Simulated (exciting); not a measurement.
# The O K edge of Lu₂SeO₂: the core exciton

Lu₂SeO₂, trigonal, space group P3̄m1 (No. 164); a = 3.716 Å and c = 6.647 Å. The absorbing O atom has four Lu at 2.21 Å as nearest neighbours. The O K edge comes from the Bethe–Salpeter equation on LDA bands in exciting, an all-electron program, with 38 empty bands on 4 × 4 × 2 k-points and a Lorentzian half width of 0.45 eV. One curve leaves out the interaction between the excited electron and the core hole.

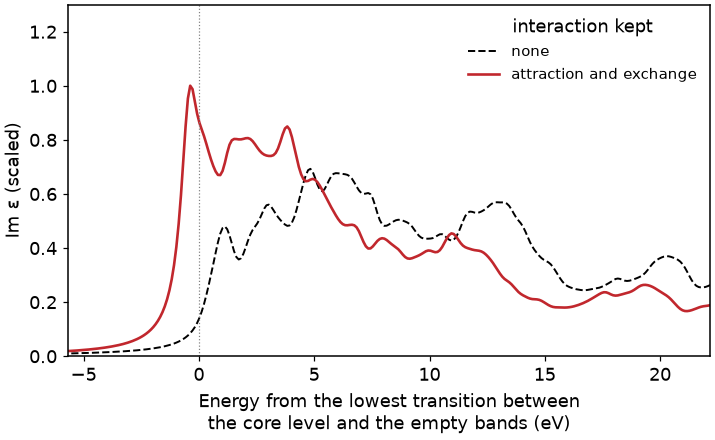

In the range drawn the curve without any interaction is highest at 4.8 and 6.0 eV, the one with the full interaction at −0.3 eV. Of the absorption drawn, the part below 3 eV rises from 14 to 33 %: the attraction between the electron and the hole moves weight down. The first bright line lies 0.4 eV below the plot's zero: there the electron is bound to the core hole, though the broadening merges the line with its neighbours. On 32 k-points such energies aren't converged. Small wiggles at higher energy come partly from the coarse mesh. The computed onset is no measured edge energy, so only energy differences are shown. The structure is taken as given: this run doesn't tell whether it is the form that the compound takes at room conditions.

Wall times in the study that this comes from, which may hold more runs than are used here (exciting, LDA, LAPW, Lu2SeO2, 5 atoms), on shared hosts:

| run | k-mesh | empty bands | hardware | runs | wall time |
| --- | --- | --- | --- | --- | --- |
| SCF | 5×5×2 | – | 4 MPI ranks of Intel Xeon at 2.70GHz | 2 | 80 to 96 s each |
| core-level BSE | 4×4×2 | 38 | 4 MPI ranks of Intel Xeon at 2.70GHz | 1 | 16 min |
| independent-particle core spectrum, from stored matrix elements | 4×4×2 | 38 | 4 threads of Intel Xeon at 2.70GHz | 1 | 4.5 s |

Each time is that of one step. Some steps read the files of earlier runs, which need not all be listed here.
